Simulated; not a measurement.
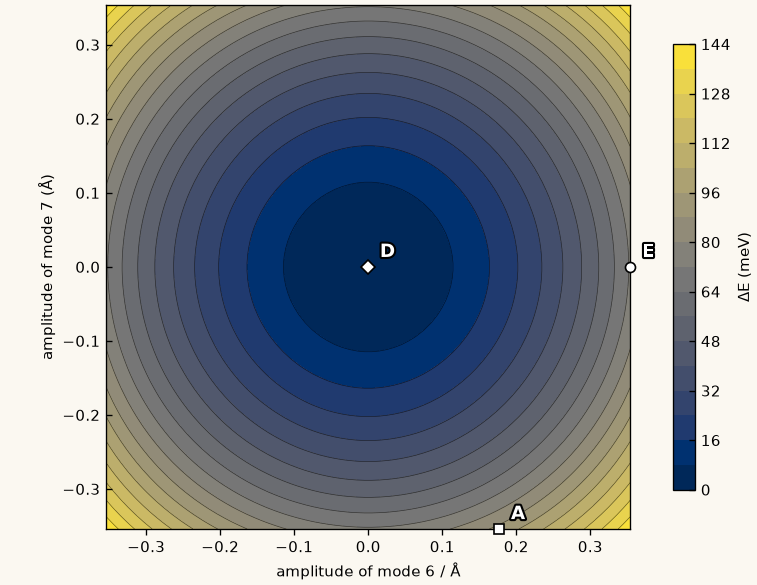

Al₄Si (R-3m, No. 166; 5 atoms in the cell). The energy is mapped over two normal modes frozen in (zone-centre modes of the 5-atom cell of this scan). First axis: amplitude of mode 6 (83 cm⁻¹), largest displacement. Second axis: amplitude of mode 7 (83 cm⁻¹), largest displacement. Nothing is relaxed (the cell and all other modes fixed). The scan uses a 5 × 5 grid; 9 points were computed and 16 follow by symmetry. Points are written as (first, second). Energies are in meV per cell, from the lowest grid point. The calculation used an electronic-structure code, DFT PBEsol, scalar-relativistic, plane waves, PAW. Settings: cutoff 420 eV, k-mesh 18×18×18, gaussian smearing 0.15 eV, no spin polarisation.

The picture shows filled contours, lettered points. Between grid points the surface is interpolated.

**Is D the lowest point of the computed grid?**

Yes. D, at (0.000 Å, 0.000 Å), has the lowest energy of the grid.

**Rank the lettered points by energy, lowest first.**

D (0 meV), E (73 meV), A (91 meV).

Cost: the run behind this (5 atoms in its input) took 13 min (wall time) on 2 threads of Intel Xeon Platinum 8488C (Sapphire Rapids). Command: `dft run input.yaml --threads 2 --pin off --max-ram 4096MiB --backend cpu --events-out ev --progress --plain --runs-dir out`. The host was shared, and the program was a development build.
